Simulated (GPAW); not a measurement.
A computed Cl K-edge spectrum of one site in a crystal of Cl and Pd, with its zero at a photon energy of about 2806.8 eV (raw 2824.6 eV, less 17.8 eV of added terms; LDA puts this hole about 10 eV below PBE, itself good to a few eV). Method: GPAW, LDA, full core hole (charged cell) in a small cell, dipole transitions, broadening that rises with energy.

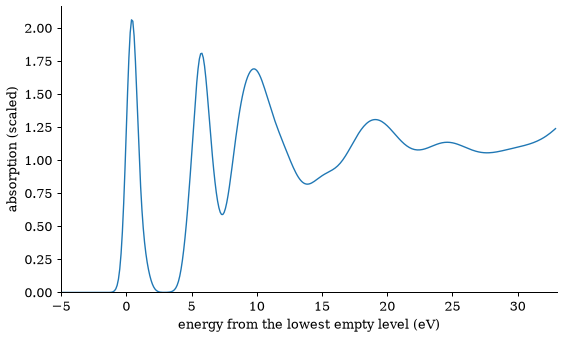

Energy from the lowest empty level; intensity scaled to a mean of 1 over the first 20 eV.

Question: What surroundings does the absorber have?

A K edge sees empty p states; the first features are Cl p mixed into the empty d states of the Pd neighbours, and the broad ones above probably into the cations' higher empty bands. It is atom 3 of PdCl2 (P2_1/c), with 2 Pd at 2.32 Å (bent, 110°, site symmetry 1). Its main maxima below 24 eV lie at 0.4 eV (2.06), 5.8 eV (1.81), 9.8 eV (1.69) and 19.1 eV (1.31). A near-edge spectrum doesn't fix the structure by itself; it is matched against candidates. The mesh is coarse (0.34 Å⁻¹ between points), so small maxima may be mesh ripples. Lifetime broadening is put in by hand, and intensities beyond about 20 eV depend on it and on the partial waves. The structure is a computed Materials Project entry and may be a hypothetical form.

Run times and hardware (GPAW, LDA, PdCl2, cutoff 430 eV), all on 2 MPI ranks of Arm Neoverse N1, shared host:

| run | atoms | k-mesh | spectrum's k-mesh | empty bands | core hole | wall time |
| --- | --- | --- | --- | --- | --- | --- |
| SCF | 6 | 5×6×4 | – | – | – | 2.1 min |
| core-level spectrum | 12 | 2×2×2 | 3×3×3 | 187 | FCH | 13 min |

[Hosts, paths, dates, database ids (printed as entryN), source tags and the programs' standing remarks are cut or masked in the printed files.]

[Lists of maxima count a maximum above −3 eV only where it reaches 4 % of the highest in the window and stands out from its surroundings by 2 % of it (1.5 % where it reaches 55 %); shoulders and weaker maxima are passed over, and of the rest the first, up to two pre-edge ones and the few strongest are named.]
